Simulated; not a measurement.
# Charge states of H_i in CdP₂

An H interstitial, placed at a bond centre next to P (H_i) in CdP₂ (Pna2₁), in a supercell of 72 atoms, by PBEsol. Formation energies are given with chemical potentials of the pure elements. The solid line is the lowest formation energy, dotted lines continue each charge state, and the slope is the charge.

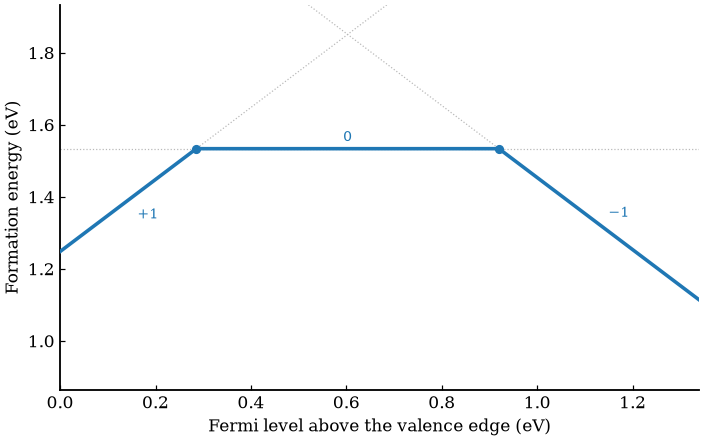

## Questions

1. Where is the level ε(0/−1)?

## Answers

1. 0.92 eV above the valence edge, which is 0.42 eV below the conduction edge.

Charge states from +1 to −1 were run. Only this site was run; in some charge states another one may be lower. The corrections for finite cell size reach 0.14 eV. The gap of 1.34 eV is that of PBEsol, which is as a rule too small; with a hybrid functional levels can move by several tenths of an eV too. H is taken from the pure element. If one of its compounds is more stable under these conditions, the defect costs more, by the same amount in every charge state. The host's structure is taken as given; whether CdP₂ has it at room conditions isn't tested.

Unless a measurement is named, the values are calculated.

Measured cost of this study's runs, whether or not they are used above, all on 4 threads of Arm Neoverse V1, shared host:

| run | level | formula | atoms | charge | k-mesh | cutoff | runs | wall time |
| --- | --- | --- | --- | --- | --- | --- | --- | --- |
| relaxation of atoms | PBEsol | Cd24P48H | 73 | -1 to +1 | 1×1×1 | 420 eV | 2 | 5.3 to 5.5 min each |
| relaxation of atoms | PBEsol, spin-polarised | Cd24P48H | 73 | -1 to +1 | 1×1×1 | 420 eV | 3 | 12 to 15 min each |
| relaxation of atoms | PBEsol | CdP2 | 24 | 0 | 1×1×3 | 420 eV | 1 | 26 s |
| SCF and bands | PBEsol | CdP2 | 12 | 0 | 3×5×6 | 420 eV | 2 | 5.2 to 5.9 min each |
| SCF, from a saved state | PBEsol | Cd24P48H | 73 | -1 to +1 | 2×2×2 | 420 eV | 2 | 4.7 to 5.2 min each |
| SCF, from a saved state | PBEsol, spin-polarised | Cd24P48H | 73 | 0 | 2×2×2 | 420 eV | 4 | 8.5 to 8.6 min each |
| SCF and fields at the nuclei, from a saved state | PBEsol, spin-polarised | Cd24P48H | 73 | -1 to +1 | 2×2×2 | 420 eV | 3 | 9.3 to 9.9 min each |
| SCF | PBEsol | CdP2 | 24 | 0 | 2×2×6 | 420 eV | 1 | 55 s |
| place-levels (post-processing) | PBEsol | Cd24P48H | 73 | 0 | – | – | 1 | 0.69 s |

Each time is that of one step. Some steps read the files of earlier runs, which need not all be listed here.
